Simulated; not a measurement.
# Reflection and absorption of PbI₂

PbI₂, trigonal, space group P3̄m1 (No. 164); a = 4.546 Å and c = 7.058 Å. The program computed the response with PBEsol, from independent transitions between the bands, on a mesh of 9 × 9 × 5 k-points with the bands interpolated in between, with Gaussian lines of 0.17 eV full width. The curves follow from the dielectric function for the field across the optic axis.

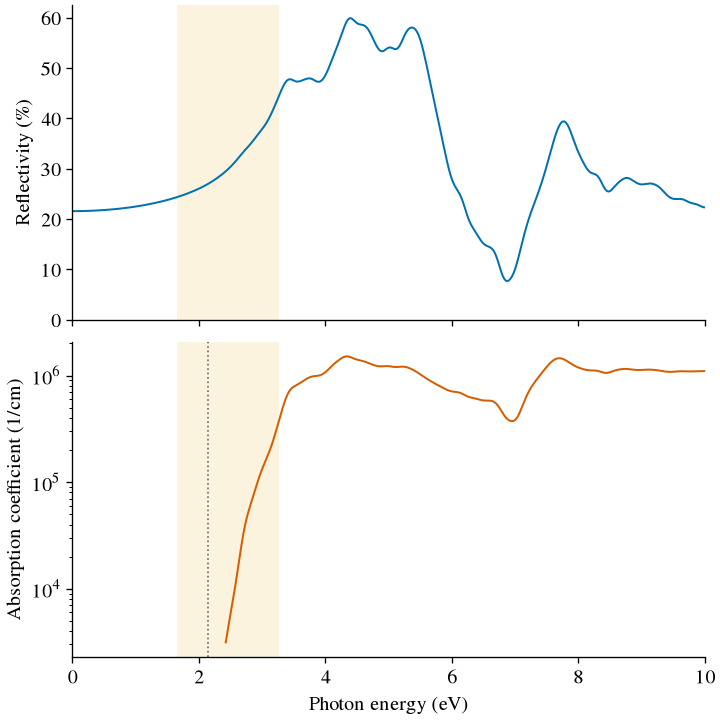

At normal incidence a surface in air reflects 22.5 % of light of 1.0 eV. The dotted line marks the smallest vertical gap, 2.15 eV. The absorption curve is drawn from 2.4 eV on, since nearer the gap the width of the lines shapes it. At 3.5 eV the coefficient is 790000 per cm, so the intensity falls to 1/e within 12.7 nm. Visible light is shaded.

The attraction between electron and hole is left out; it would move strength to lower energies. Local fields are left out too. Two errors of the gap work against each other: PBEsol as a rule makes it too small, and leaving out spin–orbit coupling, which is sizeable for Pb and I, as a rule makes it too large.

The run (SCF, optical response and bands, PBEsol, PbI2, 3 atoms, k-mesh 6×6×3, cutoff 420 eV, dense mesh 9×9×5) took 63 s on 4 threads of Arm Neoverse V1, shared host.
